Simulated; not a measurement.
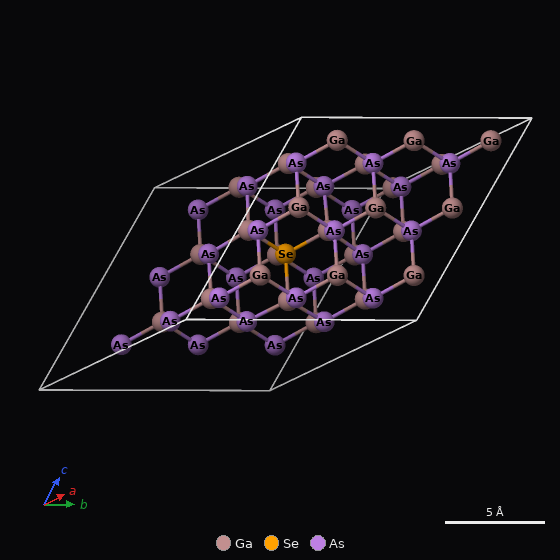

Crystal structure, ball-and-stick style, seen from a general direction. Lines trace the edges of the supercell. The host is GaAs, in a cell of 54 sites, and the cell is neutral.

Where does the cell differ from the host, and how?

Answer. Selenium on an arsenic site (a substitutional impurity). It is bonded to four Ga in a tetrahedral arrangement at about 2.5 Å.

Theory: DFT LDA, scalar-relativistic, plane waves, PAW. Numerical settings: cutoff 420 eV, k-point mesh 2×2×2, Gaussian smearing of 0.02 eV, collinear spins.

Does the cell have a net magnetic moment?

Answer. No net moment in this solution; with an odd number of electrons that comes from partly filled bands.

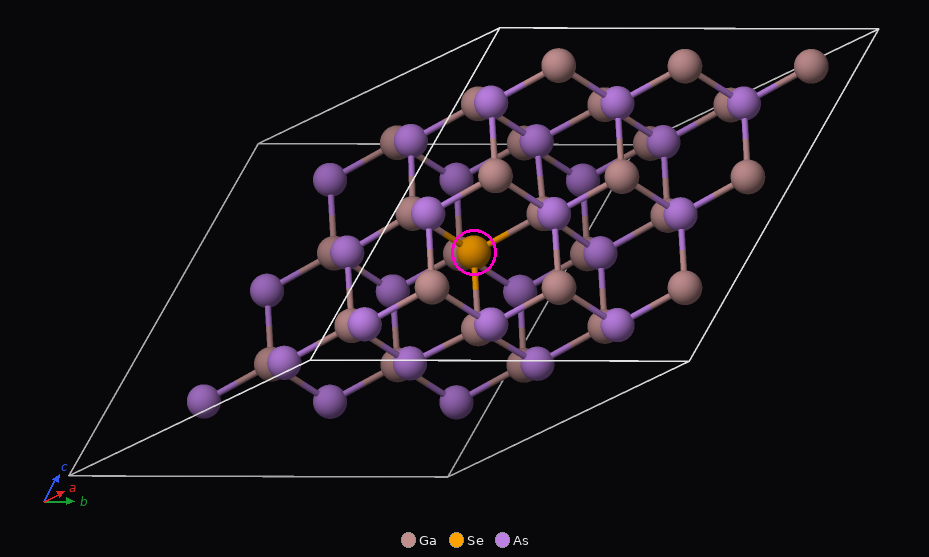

The same cell with a ring at the defect's site.

The atoms were relaxed in the host's cell with the program, DFT LDA, scalar-relativistic, plane waves, PAW.

Run time: the LDA relaxation behind this (54 atoms in its input) took 18 min on 8 threads of Intel Xeon at 2.5 GHz (Skylake/Cascade Lake), with a peak memory of 15 GiB. The machine was shared, so the time is rough. The program was a development build.
